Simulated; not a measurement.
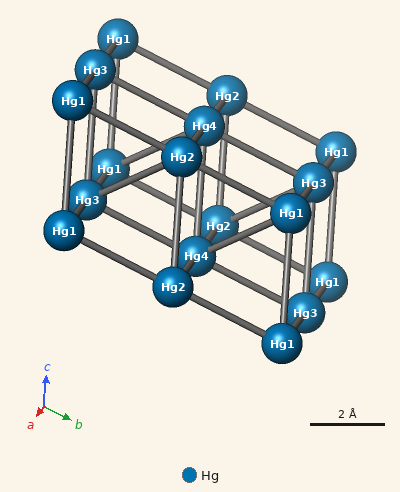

*The input geometry (ball-and-stick view of the cell of the calculation, seen slightly off an axis; atoms are numbered from 1 in the order of the input).*

Near neighbours in the crystal (not all of them lie inside the picture): Hg has 8 Hg at 3.41 to 3.59 Å.

Molecular dynamics of Hg (part 1 of 2)

System: Hg (C2/m, 4 atoms in the cell).
Method: DFT, r2SCAN, PAW with the program's default frozen-core files, scalar-relativistic, no spin polarisation.

The structure derives from a Materials Project entry. It belongs to a series of runs on one base structure; here: 30 steps of 2.0 fs from 800 K. Figures and captions count atoms from 1; the log counts them from 0 in places.

### Input file
```yaml
crystal:
  lattice:
    - [4.2486369846, -5.3451649928, 0.0]
    - [4.2486369846, 5.3451649928, 0.0]
    - [-2.1151288124, 0.0, 2.8921990043]
  atoms:
    - { symbol: Hg, position: [0.0, 0.0, 0.0] }
    - { symbol: Hg, position: [0.0, 0.5, 0.0] }
    - { symbol: Hg, position: [0.5, 0.0, 0.0] }
    - { symbol: Hg, position: [0.5, 0.5, 0.0] }
kpoints:
  mp_grid: { grid: [4, 4, 7] }
scf:
  occupations: { method: fermi_dirac, width: 0.08 }
hamiltonian:
  xc: r2scan
  pseudopotentials: { kind: paw }
output:
  forces: true
  stress: true
md:
  timestep: 2.0
  n_steps: 30
  ensemble: nve
  temperature: 800
  initial_velocities: maxwell_boltzmann
  seed: 219473
```

Run on 2 threads of Intel Xeon @ 2.50GHz (Skylake/Cascade Lake), 64 GiB of memory available, shared host.

Launch command:
```bash
dft run input.yaml --threads 2 --pin off --max-ram 4096MiB --backend cpu --events-out ev --progress --plain --runs-dir out
```

### The program's output
```
Warning: md: disabling space-group detection — thermal motion breaks the input geometry's symmetry, so no spatial operation reduces the k-mesh or symmetrises the density; time reversal is kept, so that k and −k are solved as one point where they differ and the mesh holds both, and exact exchange and, on two spinor components, a DFT+U term hold to it where the run has them: on two components no moment then forms, and a state that bears one, which a typed moment (crystal.atoms[].spin; refused beside efield: under a hybrid functional) reaches, can lie lower, under hf by electronvolts; crystal.symmetry.detect: false (a key that needs symmetry detection or time reversal refuses this as the deck is read) with time_reversal: false beside it drops time reversal too
Warning: output.stress: scf.convergence.dr2_threshold = 4e-9 eV (the default of an md: trajectory) is looser than the 4e-10 eV advised for a printed stress (1e-10 eV for each atom of the cell: 4). What an SCF threshold leaves in a stress goes as its square root, and in the free energy as the threshold itself, and one threshold admits the most on a small cell: of the crystals measured, under no hybrid functional and no lock of the moments, on runs that ended without the residual-converged pass, on stresses that held no estimate of that error, the worst erred by over 100 MPa in a component at 1e-7 eV an atom and by under 5 at 1e-10. Set scf.convergence.dr2_threshold to 4e-10 eV or tighter. The threshold is an SCF's pass mark: one that does not reach it within its budget of iterations ends unconverged, or closes short of it on a stop that the run arms, and scf.convergence.dr2_threshold's page says what that costs each kind of run
Engine: dft, x86_64-unknown-linux-gnu
Pseudopotentials: kind: paw
Pseudopotential: Hg, paw, valence charge 20, recommended cutoff 500 eV (meta_gga), Hg.paw
Functional definition: r2SCAN
  parameter k0 = 0.174
  parameter k1 = 0.065
  parameter a1 = 4.9479
  exchange = r2scan_x(k0 = k0, k1 = k1, a1 = a1)
  correlation = r2scan_c
Crystal: 4 atoms, lattice volume = 131.362 Å³
Basis set: ecut = 500 eV, 3339 PW (Γ), exchange–correlation on 200×200×108 points (64 copies of the dense FFT grid, shifted against one another)
Bands: 48, of which v1, the nominal top of the filled ones, is band 40 counted from 1 (39 counted from 0)
Symmetry: 1 space group operations
k-points: 58 of 112 (time reversal used)
Non-local potential: Hg, projectors of the file, l = 0: 3, l = 1: 2, l = 2: 2, l = 3: 1
PAW form: soft (Blöchl's): semilocal exchange-correlation on the pseudo side does not see the compensation charge
PAW frozen core: Hg, regenerated for the run's functional (the file was generated under x = pbe(κ = 0.804, μ = 0.2195149727645171), c = pbe(β = 0.06672455060314922))
PAW one-centre angular grid: Hg, 590 points (default); XC on 160 Gauss nodes
Initial density: superposition of atomic densities (neutral atoms: chi_scale 0, normalization atom), corrected by the library's trained network
Initial wavefunctions: pseudopotential atomic-orbital guess
Functional: x = r2scan, c = r2scan; τ floored in thin density (d = 2e-4 eV/Å³)
SCF iter   1: F=—  HF=-55311.155280 eV  |F-HF|=—  |Δ(HF+E_count)|=         —  Δρ=7.40e-3  dr2=9.38e-2  dr2_τ=3.02e-3  ethr=1.77e-3  ⟨swp⟩=6.9  Hψ=9974  notcnv=0  defer=10
preconditioner: auto → Resta (q_TF=auto, 2.512 Å⁻¹)  ε∞=5.6  [insulator: Δε(μ)=0.382 eV  Ē_g=10.493 eV  σ=0.080 eV  W_gap=0.83  n_scr=38 (ndim 8)  ℏωp=22.4 eV  f_vac=0.001  D(μ)=0.27/eV (n_scr^D=0)  ε∞_Penn≈5.6]
SCF iter   2: F=—  HF=-55311.132825 eV  |F-HF|=—  |Δ(HF+E_count)|=   2.25e-2  Δρ=3.23e-3  dr2=1.69e-2  dr2_τ=1.74e-3  ethr=1.17e-4  ⟨swp⟩=2.8  Hψ=4809  notcnv=0  defer=76
SCF iter   3: F=—  HF=-55311.129166 eV  |F-HF|=—  |Δ(HF+E_count)|=   3.66e-3  Δρ=9.30e-4  dr2=1.13e-3  dr2_τ=3.94e-5  ethr=2.11e-5  ⟨swp⟩=2.1  Hψ=4027  notcnv=0  defer=76
SCF iter   4: F=—  HF=-55311.129325 eV  |F-HF|=—  |Δ(HF+E_count)|=   1.59e-4  Δρ=2.20e-4  dr2=4.19e-5  dr2_τ=4.88e-6  ethr=1.41e-6  ⟨swp⟩=2.0  Hψ=4073  notcnv=0  defer=76
SCF iter   5: F=—  HF=-55311.129319 eV  |F-HF|=—  |Δ(HF+E_count)|=   6.45e-6  Δρ=4.45e-5  dr2=2.23e-6  dr2_τ=3.71e-7  ethr=5.24e-8  ⟨swp⟩=2.0  Hψ=4073  notcnv=0  defer=76
SCF iter   6: F=—  HF=-55311.129324 eV  |F-HF|=—  |Δ(HF+E_count)|=   4.66e-6  Δρ=5.27e-6  dr2=3.14e-8  dr2_τ=1.15e-8  ethr=2.79e-9  ⟨swp⟩=2.0  Hψ=4074  notcnv=0  defer=76
SCF iter   7: F=-55311.129324 eV  HF=-55311.129324 eV  |F-HF|=2.04e-9  |Δ(HF+E_count)|=   1.16e-8  Δρ=1.22e-6  dr2=2.06e-9  dr2_τ=1.85e-10  ethr=5.00e-12  ⟨swp⟩=4.8  Hψ=9175  notcnv=0
SCF 1 converged in 7 iterations: F = -55311.129324 eV  dr2 = 2.06e-9
  greatest PAW one-centre occupation: 1.001 electrons in one spin orbital (limit 2), on the Hg atom at site 3 (counted from 0), in its partial waves of l = 0
md step     0: t =     0.00 fs  T =   800.0 K  F+E_penalty+E_count = -55311.12932363 eV  E_kin = 0.310224 eV  conserved = -55310.81909964 eV  P_inst = -1.2402 GPa  (7 SCF iters)
Initial density: handed on by an earlier stage of this run
Initial wavefunctions: those handed on with the density
iter 1 solved again at ethr=2.66e-7 eV; its pass at ethr=3.10e-3 eV (dr2=2.13e-4 eV) is discarded
SCF iter   1: F=—  HF=-55311.118656 eV  |F-HF|=—  |Δ(HF+E_count)|=         —  Δρ=4.47e-4  dr2=3.99e-4  dr2_τ=2.14e-2  ethr=2.66e-7  ⟨swp⟩=3.0  Hψ=13391  notcnv=0
eigensolver tolerance schedule calibrated: the retry pair's looser diagonalisation under-reported the residual by θ = 0.47 (0.11/decade); ethr = c·dr2/N_el runs at the constant in force after the calibration composes with the one it found (an armed cap, an earlier calibration), c = 7.6e-2
preconditioner: auto → Resta (q_TF=auto, 2.512 Å⁻¹)  ε∞=5.7  [insulator: Δε(μ)=0.345 eV  Ē_g=10.355 eV  σ=0.080 eV  W_gap=0.79  n_scr=38 (ndim 8)  ℏωp=22.4 eV  f_vac=0.011  D(μ)=0.30/eV (n_scr^D=0)  ε∞_Penn≈5.7]
SCF iter   2: F=—  HF=-55311.129294 eV  |F-HF|=—  |Δ(HF+E_count)|=   1.06e-2  Δρ=2.22e-4  dr2=1.18e-4  dr2_τ=2.35e-5  ethr=2.66e-7  ⟨swp⟩=3.0  Hψ=5665  notcnv=0
SCF iter   3: F=—  HF=-55311.129284 eV  |F-HF|=—  |Δ(HF+E_count)|=   9.58e-6  Δρ=1.56e-4  dr2=5.34e-5  dr2_τ=1.68e-6  ethr=1.12e-7  ⟨swp⟩=1.0  Hψ=2784  notcnv=0
SCF iter   4: F=—  HF=-55311.129296 eV  |F-HF|=—  |Δ(HF+E_count)|=   1.22e-5  Δρ=5.93e-5  dr2=7.57e-6  dr2_τ=2.76e-7  ethr=5.06e-8  ⟨swp⟩=2.6  Hψ=4092  notcnv=0
SCF iter   5: F=—  HF=-55311.129306 eV  |F-HF|=—  |Δ(HF+E_count)|=   9.76e-6  Δρ=3.05e-5  dr2=2.37e-6  dr2_τ=4.60e-8  ethr=7.17e-9  ⟨swp⟩=1.2  Hψ=2956  notcnv=0
SCF iter   6: F=—  HF=-55311.129306 eV  |F-HF|=—  |Δ(HF+E_count)|=   1.25e-7  Δρ=2.07e-5  dr2=1.07e-6  dr2_τ=2.19e-8  ethr=2.25e-9  ⟨swp⟩=1.0  Hψ=2784  notcnv=0
SCF iter   7: F=—  HF=-55311.129306 eV  |F-HF|=—  |Δ(HF+E_count)|=   1.08e-7  Δρ=1.08e-5  dr2=2.72e-7  dr2_τ=4.98e-9  ethr=1.01e-9  ⟨swp⟩=2.6  Hψ=4186  notcnv=0
SCF iter   8: F=—  HF=-55311.129306 eV  |F-HF|=—  |Δ(HF+E_count)|=   3.40e-8  Δρ=3.29e-6  dr2=2.43e-8  dr2_τ=3.98e-10  ethr=2.58e-10  ⟨swp⟩=2.0  Hψ=4149  notcnv=0
SCF iter   9: F=-55311.129306 eV  HF=-55311.129306 eV  |F-HF|=1.08e-9  |Δ(HF+E_count)|=   3.48e-9  Δρ=1.07e-6  dr2=2.50e-9  dr2_τ=5.65e-11  ethr=3.79e-12  ⟨swp⟩=3.1  Hψ=10155  notcnv=0
SCF 2 converged in 9 iterations: F = -55311.129306 eV  dr2 = 2.50e-9
  greatest PAW one-centre occupation: 1.001 electrons in one spin orbital (limit 2), on the Hg atom at site 0 (counted from 0), in its partial waves of l = 0
md step     1: t =     2.00 fs  T =   800.0 K  F+E_penalty+E_count = -55311.12930592 eV  E_kin = 0.310207 eV  conserved = -55310.81909935 eV  P_inst = -1.2401 GPa  (9 SCF iters)
[... from here on the SCF iterations and repeated set-up lines of each step are left out, up to the last step ...]
SCF 3 converged in 9 iterations: F = -55311.129253 eV  dr2 = 2.43e-9
md step     2: t =     4.00 fs  T =   799.8 K  F+E_penalty+E_count = -55311.12925280 eV  E_kin = 0.310154 eV  conserved = -55310.81909878 eV  P_inst = -1.2398 GPa  (9 SCF iters)
SCF 4 converged in 9 iterations: F = -55311.129164 eV  dr2 = 2.92e-10
md step     3: t =     6.00 fs  T =   799.6 K  F+E_penalty+E_count = -55311.12916431 eV  E_kin = 0.310066 eV  conserved = -55310.81909842 eV  P_inst = -1.2394 GPa  (9 SCF iters)
SCF 5 converged in 9 iterations: F = -55311.129041 eV  dr2 = 4.76e-11
md step     4: t =     8.00 fs  T =   799.3 K  F+E_penalty+E_count = -55311.12904052 eV  E_kin = 0.309942 eV  conserved = -55310.81909833 eV  P_inst = -1.2387 GPa  (9 SCF iters)
SCF 6 converged in 2 iterations: F = -55311.128882 eV  dr2 = 5.47e-10
md step     5: t =    10.00 fs  T =   798.9 K  F+E_penalty+E_count = -55311.12888152 eV  E_kin = 0.309783 eV  conserved = -55310.81909827 eV  P_inst = -1.2379 GPa  (2 SCF iters)
SCF 7 converged in 3 iterations: F = -55311.128687 eV  dr2 = 4.27e-10
md step     6: t =    12.00 fs  T =   798.4 K  F+E_penalty+E_count = -55311.12868745 eV  E_kin = 0.309589 eV  conserved = -55310.81909823 eV  P_inst = -1.2368 GPa  (3 SCF iters)
SCF 8 converged in 2 iterations: F = -55311.128458 eV  dr2 = 9.83e-10
md step     7: t =    14.00 fs  T =   797.8 K  F+E_penalty+E_count = -55311.12845846 eV  E_kin = 0.309360 eV  conserved = -55310.81909809 eV  P_inst = -1.2356 GPa  (2 SCF iters)
SCF 9 converged in 2 iterations: F = -55311.128195 eV  dr2 = 1.87e-10
md step     8: t =    16.00 fs  T =   797.1 K  F+E_penalty+E_count = -55311.12819474 eV  E_kin = 0.309097 eV  conserved = -55310.81909795 eV  P_inst = -1.2342 GPa  (2 SCF iters)
SCF 10 converged in 2 iterations: F = -55311.127896 eV  dr2 = 4.42e-10
md step     9: t =    18.00 fs  T =   796.3 K  F+E_penalty+E_count = -55311.12789650 eV  E_kin = 0.308799 eV  conserved = -55310.81909785 eV  P_inst = -1.2326 GPa  (2 SCF iters)
SCF 11 converged in 9 iterations: F = -55311.127564 eV  dr2 = 5.44e-10
md step    10: t =    20.00 fs  T =   795.5 K  F+E_penalty+E_count = -55311.12756400 eV  E_kin = 0.308466 eV  conserved = -55310.81909760 eV  P_inst = -1.2308 GPa  (9 SCF iters)
SCF 12 converged in 3 iterations: F = -55311.127198 eV  dr2 = 1.62e-10
md step    11: t =    22.00 fs  T =   794.5 K  F+E_penalty+E_count = -55311.12719753 eV  E_kin = 0.308100 eV  conserved = -55310.81909746 eV  P_inst = -1.2288 GPa  (3 SCF iters)
SCF 13 converged in 2 iterations: F = -55311.126797 eV  dr2 = 7.03e-10
md step    12: t =    24.00 fs  T =   793.5 K  F+E_penalty+E_count = -55311.12679741 eV  E_kin = 0.307700 eV  conserved = -55310.81909735 eV  P_inst = -1.2266 GPa  (2 SCF iters)
SCF 14 converged in 2 iterations: F = -55311.126364 eV  dr2 = 1.31e-9
md step    13: t =    26.00 fs  T =   792.4 K  F+E_penalty+E_count = -55311.12636402 eV  E_kin = 0.307267 eV  conserved = -55310.81909711 eV  P_inst = -1.2242 GPa  (2 SCF iters)
SCF 15 converged in 2 iterations: F = -55311.125898 eV  dr2 = 1.13e-9
md step    14: t =    28.00 fs  T =   791.2 K  F+E_penalty+E_count = -55311.12589775 eV  E_kin = 0.306801 eV  conserved = -55310.81909690 eV  P_inst = -1.2216 GPa  (2 SCF iters)
SCF 16 converged in 2 iterations: F = -55311.125399 eV  dr2 = 6.61e-10
md step    15: t =    30.00 fs  T =   789.9 K  F+E_penalty+E_count = -55311.12539907 eV  E_kin = 0.306302 eV  conserved = -55310.81909676 eV  P_inst = -1.2187 GPa  (2 SCF iters)
SCF 17 converged in 2 iterations: F = -55311.124868 eV  dr2 = 5.67e-10
md step    16: t =    32.00 fs  T =   788.5 K  F+E_penalty+E_count = -55311.12486845 eV  E_kin = 0.305772 eV  conserved = -55310.81909668 eV  P_inst = -1.2157 GPa  (2 SCF iters)
SCF 18 converged in 2 iterations: F = -55311.124306 eV  dr2 = 9.88e-10
md step    17: t =    34.00 fs  T =   787.1 K  F+E_penalty+E_count = -55311.12430646 eV  E_kin = 0.305210 eV  conserved = -55310.81909659 eV  P_inst = -1.2124 GPa  (2 SCF iters)
SCF 19 converged in 2 iterations: F = -55311.123714 eV  dr2 = 1.13e-9
md step    18: t =    36.00 fs  T =   785.5 K  F+E_penalty+E_count = -55311.12371366 eV  E_kin = 0.304617 eV  conserved = -55310.81909642 eV  P_inst = -1.2089 GPa  (2 SCF iters)
SCF 20 converged in 2 iterations: F = -55311.123091 eV  dr2 = 1.02e-9
md step    19: t =    38.00 fs  T =   783.9 K  F+E_penalty+E_count = -55311.12309070 eV  E_kin = 0.303995 eV  conserved = -55310.81909619 eV  P_inst = -1.2052 GPa  (2 SCF iters)
SCF 21 converged in 10 iterations: F = -55311.122438 eV  dr2 = 6.92e-12
md step    20: t =    40.00 fs  T =   782.3 K  F+E_penalty+E_count = -55311.12243826 eV  E_kin = 0.303342 eV  conserved = -55310.81909603 eV  P_inst = -1.2012 GPa  (10 SCF iters)
SCF 22 converged in 2 iterations: F = -55311.121757 eV  dr2 = 2.97e-9
md step    21: t =    42.00 fs  T =   780.5 K  F+E_penalty+E_count = -55311.12175706 eV  E_kin = 0.302661 eV  conserved = -55310.81909602 eV  P_inst = -1.1970 GPa  (2 SCF iters)
SCF 23 converged in 3 iterations: F = -55311.121048 eV  dr2 = 9.35e-10
md step    22: t =    44.00 fs  T =   778.7 K  F+E_penalty+E_count = -55311.12104786 eV  E_kin = 0.301952 eV  conserved = -55310.81909613 eV  P_inst = -1.1925 GPa  (3 SCF iters)
SCF 24 converged in 2 iterations: F = -55311.120311 eV  dr2 = 2.37e-9
md step    23: t =    46.00 fs  T =   776.8 K  F+E_penalty+E_count = -55311.12031146 eV  E_kin = 0.301216 eV  conserved = -55310.81909587 eV  P_inst = -1.1879 GPa  (2 SCF iters)
SCF 25 converged in 2 iterations: F = -55311.119549 eV  dr2 = 9.14e-10
md step    24: t =    48.00 fs  T =   774.8 K  F+E_penalty+E_count = -55311.11954867 eV  E_kin = 0.300453 eV  conserved = -55310.81909545 eV  P_inst = -1.1830 GPa  (2 SCF iters)
SCF 26 converged in 2 iterations: F = -55311.118760 eV  dr2 = 6.13e-10
md step    25: t =    50.00 fs  T =   772.8 K  F+E_penalty+E_count = -55311.11876034 eV  E_kin = 0.299665 eV  conserved = -55310.81909545 eV  P_inst = -1.1779 GPa  (2 SCF iters)
SCF 27 converged in 2 iterations: F = -55311.117947 eV  dr2 = 5.74e-10
md step    26: t =    52.00 fs  T =   770.7 K  F+E_penalty+E_count = -55311.11794732 eV  E_kin = 0.298852 eV  conserved = -55310.81909548 eV  P_inst = -1.1725 GPa  (2 SCF iters)
SCF 28 converged in 2 iterations: F = -55311.117110 eV  dr2 = 7.92e-10
md step    27: t =    54.00 fs  T =   768.5 K  F+E_penalty+E_count = -55311.11711044 eV  E_kin = 0.298015 eV  conserved = -55310.81909525 eV  P_inst = -1.1669 GPa  (2 SCF iters)
SCF 29 converged in 2 iterations: F = -55311.116251 eV  dr2 = 1.59e-9
md step    28: t =    56.00 fs  T =   766.3 K  F+E_penalty+E_count = -55311.11625052 eV  E_kin = 0.297156 eV  conserved = -55310.81909486 eV  P_inst = -1.1612 GPa  (2 SCF iters)
SCF 30 converged in 2 iterations: F = -55311.115368 eV  dr2 = 3.06e-9
md step    29: t =    58.00 fs  T =   764.0 K  F+E_penalty+E_count = -55311.11536834 eV  E_kin = 0.296274 eV  conserved = -55310.81909461 eV  P_inst = -1.1552 GPa  (2 SCF iters)
iter 1 solved again at ethr=4.17e-7 eV; its pass at ethr=3.10e-3 eV (dr2=3.34e-4 eV) is discarded
```

The run behind this (4 atoms in its input) took 11 min of wall time on 2 threads of Intel Xeon Platinum 8259CL (Skylake/Cascade Lake). The machine was shared with other jobs. The program was a development build.
